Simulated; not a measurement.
# Density of states of CsI by PBE, LDA and r²SCAN

CsI in the cubic space group Pm3̄m; a = 4.567 Å. The same cell was run with PBE, LDA and r²SCAN. Each set counts from its own valence-band top. Curves are smoothed (Gaussian, σ = 0.1 eV).

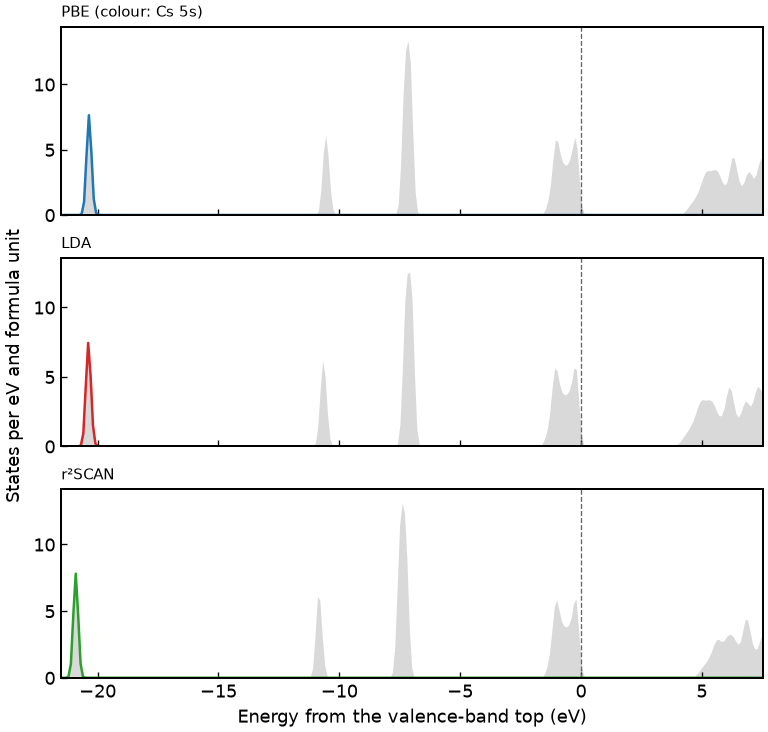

Means are taken over the group of filled bands that holds most of a shell.

| level | gap (eV) | mean energy of filled Cs 5s (eV) | mean energy of filled I 5s (eV) | mean energy of filled I 5p (eV) |
| --- | --- | --- | --- | --- |
| PBE | 3.89 | −20.36 | −10.56 | −0.66 |
| LDA | 3.53 | −20.38 | −10.67 | −0.68 |
| r²SCAN | 4.62 | −20.91 | −10.85 | −0.66 |

r²SCAN gives the widest gap, 4.62 eV, and LDA the narrowest, 3.53 eV. Counted from the valence-band top, the filled Cs 5s states lie at −20.36 eV on average with PBE and at −20.91 eV with r²SCAN.

Spin–orbit coupling is left out; with I it would split and shift some states.

Unless a measurement is named, the values are calculated.

Measured cost of the runs behind these results (SCF, bands and DOS, CsI, 2 atoms, k-mesh 6×6×6, dense mesh 10×10×10), all on 2 threads of Intel Xeon 6975P-C (Granite Rapids), shared host:

| level | cutoff | wall time |
| --- | --- | --- |
| PBE | 420 eV | 3.1 s |
| LDA | 420 eV | 2.9 s |
| r2SCAN | 500 eV | 5.8 s |
